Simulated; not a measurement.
**Single-point calculation of C2H7ClSn**

C2H7ClSn, computed with RKS wB97M-V/x2c-TZVPPall.

Some settings of this run were made unusual or wrong on purpose. The geometry comes from this level: PBE0-D4/def2-TZVP.

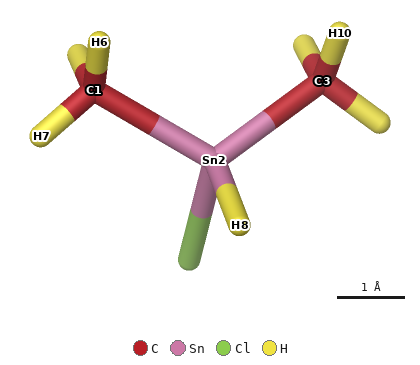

**Figure 1.** The structure as given in the input (stick view, seen at a tilt; atoms are numbered from 1 in the order of the input). Sticks mark near contacts. Bond lengths as drawn: Cl–Sn 2.35 Å, C–H 1.09 Å, C–Sn 2.13 Å and H–Sn 1.71 Å.

**The input**
```yaml
crystal:
  periodic: [false, false, false]
  atoms:
    - {symbol: C, position_ang: [-1.053483, 1.467598, -0.300183]}
    - {symbol: Sn, position_ang: [-0.483395, -0.559056, 0.023121]}
    - {symbol: C, position_ang: [1.569896, -0.818298, 0.526769]}
    - {symbol: Cl, position_ang: [-0.745897, -1.614161, -2.061186]}
    - {symbol: H, position_ang: [-0.400783, 1.910404, -1.052212]}
    - {symbol: H, position_ang: [-0.971609, 2.035456, 0.627660]}
    - {symbol: H, position_ang: [-2.083313, 1.503852, -0.654027]}
    - {symbol: H, position_ang: [-1.540227, -1.389961, 1.079501]}
    - {symbol: H, position_ang: [2.190613, -0.342158, -0.231938]}
    - {symbol: H, position_ang: [1.779917, -0.368976, 1.498397]}
    - {symbol: H, position_ang: [1.803581, -1.881800, 0.564598]}
basis:
  gaussian: {orbitals: x2c-TZVPPall, final_grid: {core_spheres: 1, valence_spheres: 1, degree: 3}}
hamiltonian: {xc: {name: wB97M-V}}
```

Command:
```bash
dft run in.yaml --threads 4 --pin off --events-out ev --progress --plain --max-ram 10444MiB
```

**The program's output**
```
Functional definition: wB97M-V
  name "wB97M-V"
  cite "Mardirossian & Head-Gordon, J. Chem. Phys. 144, 214110 (2016) doi:10.1063/1.4952647"
  cite "Becke, J. Chem. Phys. 107, 8554 (1997) doi:10.1063/1.475007"
  cite "Vydrov & Van Voorhis, J. Chem. Phys. 133, 244103 (2010) doi:10.1063/1.3521275"
  # Of w^i u^j: cxij and so on, Table III.
  parameter omega = 0.3/bohr
  parameter cx = 0.15
  parameter cx01 = 1.007
  parameter cx10 = 0.259
  parameter css00 = 0.443
  parameter css04 = -1.437
  parameter css10 = -4.535
  parameter css20 = -3.390
  parameter css43 = 4.278
  parameter cos00 = 1.000
  parameter cos10 = 1.358
  parameter cos20 = 2.924
  parameter cos21 = -8.812
  parameter cos60 = -1.390
  parameter cos61 = 9.142
  parameter b = 6.0
  parameter c = 0.01
  gx(w, u) = 1 - cx + cx01*u + cx10*w
  gss(w, u) = css00 + css04*u^4 + css10*w + css20*w^2 + css43*w^4*u^3
  gos(w, u) = cos00 + cos10*w + (cos20 + cos21*u)*w^2 + (cos60 + cos61*u)*w^6
  exchange = spin_sum(e_x_unif_sr(omega)*gx(b97_w, b97_u_x)) + cx*exact_x_sr(omega) + exact_x_lr(omega)
  correlation = spin_sum(e_c_pw_mod_same_spin*gss(b97_w, b97_u_same))
      + integral(e_c_pw_mod_opposite_spin*gos(b97_w_opposite, b97_u_opposite)) + vv10(b, c)
1706 factors; their error is unknown
350 factors; integrals over basis functions are off by at most 1.2e-5 eV
mean field evaluation 1: about -182808.3064 eV, gradient 5.2e1 eV
mean field evaluation 2: about -182810.4345 eV, gradient 4.2e1 eV
mean field evaluation 4: about -182814.2111 eV, gradient 1.1e0 eV
mean field evaluation 8: about -182878.5057 eV, gradient 1.8e2 eV
mean field evaluation 16: about -182936.1648 eV, gradient 1.5e0 eV
mean field evaluation 32: about -182936.1703 eV, gradient 1.0e-3 eV
a density is far from that of the atoms, so the factors are made again for it
2071 factors; integrals over basis functions are off by at most 6.7e-4 eV
350 factors; integrals over basis functions are off by at most 1.2e-5 eV
mean field -182936.14276611 eV, -6722.7792480834 hartree, gradient 5.5e-5 eV, S^2 0.000000; 0 other end points of the search recorded, 0 dependent functions left out
reference -182936.14285012 eV, -6722.7792511706 hartree; 43, 43 occupied and 219, 219 virtual orbitals, 2071 factors
Total energy: -182936.14285012 eV, -6722.7792511706 hartree
Relativity: scalar
```

**What the run reported**

| quantity | value |
| --- | --- |
| outcome | converged |
| total energy | −182936.1429 eV |
| SCF solution under orbital rotations | stable |
| hardware | 4 threads of AMD EPYC, 23 GiB of memory available, shared host |
| wall time | 40 s (CPU time 2.6 min) |
| peak memory | 1.1 GiB |

**Diagnosis**

This input holds a deliberate fault: grid. The run converged all the same; its numbers are those of the faulty input and shouldn't be used.
